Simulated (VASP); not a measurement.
# SrMn₂As₂: electron bands by spin

SrMn₂As₂, trigonal, space group P3̄m1 (No. 164), a = 4.342 Å and c = 7.358 Å. An r²SCAN calculation by VASP (7 × 7 × 4 k-points). The cell of 5 atoms carries a moment of 9.85 μB. Zero is the Fermi level, the same for both spins.

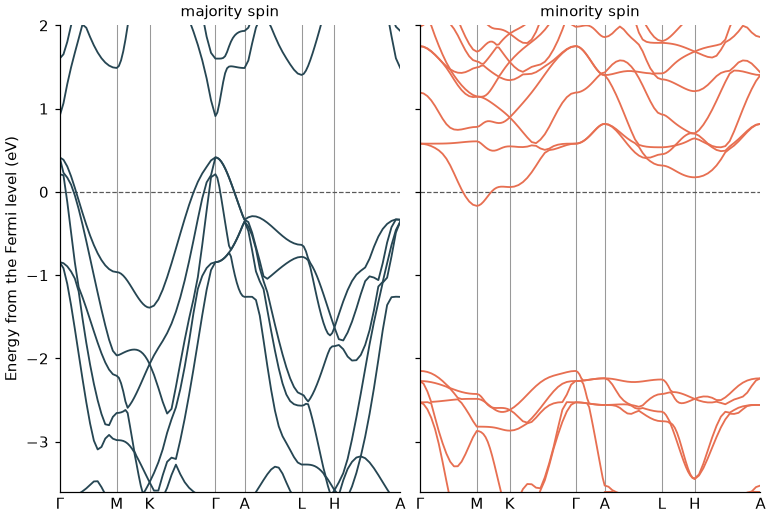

Three majority bands cross the Fermi level. One minority band crosses the Fermi level. The bands are those of this one magnetic state; whether another order of the moments lies lower isn't tested here. The run leaves out spin–orbit coupling, which splits some of these bands by up to a few tenths of an eV.

The run (VASP, SCF and bands, r2SCAN, spin-polarised, SrMn2As2, 5 atoms, k-mesh 7×7×4, cutoff 400 eV) took 10 min on 4 MPI ranks of AMD EPYC 7R43 (Zen 3), shared host.
